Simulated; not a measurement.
## GaN (F-43m): free strain along [001] against strain, fitted and tested on a withheld row

System: GaN (F-43m), 1 N and 1 Ga in the cell. From the study “GaN (F-43m) under uniaxial strain along [110]”.

Method: DFT LDA, scalar-relativistic, plane waves, PAW; PAW set soft_1. Settings shared by all rows: cutoff 420 eV. The PAW files were made for PBE; the program adapts parts of them to the functional of the run, but their partial waves stay those of PBE, an approximation that was not tested in this session. Only the zone centre was solved, so an instability at another wavevector cannot show here.

Stress is positive in compression; energies are extrapolated to zero smearing, and E0 is that at rest; the edges not held and the atoms are relaxed in each cell.

The table, with one value held back:

```csv
strain (%),free strain along [001] (%)
-4,2.271
-3,1.722
-2,1.160
-1,0.586
0,0.000
1,?
2,-1.211
3,-1.835
4,-2.472
```

Q: What free strain along [001] should the row at strain = 1 % hold? Fit a suitable law to the other rows.

**Law.** A free edge answers a strain in proportion at first, so a cubic holds the ratio and its change. In symbols, y = c0 + c1 x + c2 x² + c3 x³, both in %, with free strain along [001] in %.

**Fit.** Least squares on 8 rows gives c0 = -2.8926e-4, c1 = -0.59271, c2 = -0.0062612 and c3 = -1.0547e-5.

| strain (%) | computed | fit | computed − fit |
| --- | --- | --- | --- |
| -4 | 2.271 | 2.2710 | 0.0000 |
| -3 | 1.722 | 1.7218 | 0.0002 |
| -2 | 1.160 | 1.1602 | -0.0002 |
| -1 | 0.586 | 0.5862 | -0.0002 |
| 0 | 0.000 | -0.0003 | 0.0003 |
| 2 | -1.211 | -1.2108 | -0.0002 |
| 3 | -1.835 | -1.8351 | 0.0001 |
| 4 | -2.472 | -2.4720 | 0.0000 |

At zero strain the ratio is −c1 = 0.593, the Poisson ratio for this pair of directions.

**Prediction.** At strain = 1 % the law predicts -0.5993 %. The computed value is -0.599 %, within one unit of its last digit of the prediction. The row lies between fitted rows, so this is an interpolation. The miss is of the size of the rounding of the printed values.

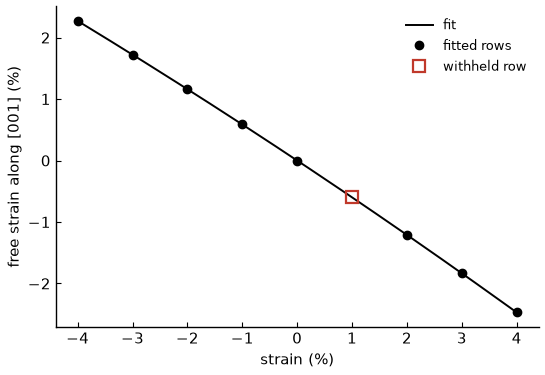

The rows, the fitted law and the withheld row.

Wall times in the study that this comes from, which may hold more runs than are used here (LDA, GaN, 2 atoms, cutoff 420 eV), all on 4 threads of Arm Neoverse V1, shared host:

| run | k-mesh | runs | wall time |
| --- | --- | --- | --- |
| cell relaxation | 10×10×10 | 1 | 4.2 s |
| cell relaxation | 12×12×12 | 9 | 1.7 to 21 s each |
| DFPT phonons | 12×12×12 | 9 | 17 to 22 s each |

[Logs are printed without paths, hosts, clocks, repeated set-up lines and the standing remarks that a program may print on its own settings, such as how far it seeks lower states.]

[Hosts, paths, dates, database ids (printed as entryN), source tags and the programs' standing remarks are cut or masked in the printed files.]
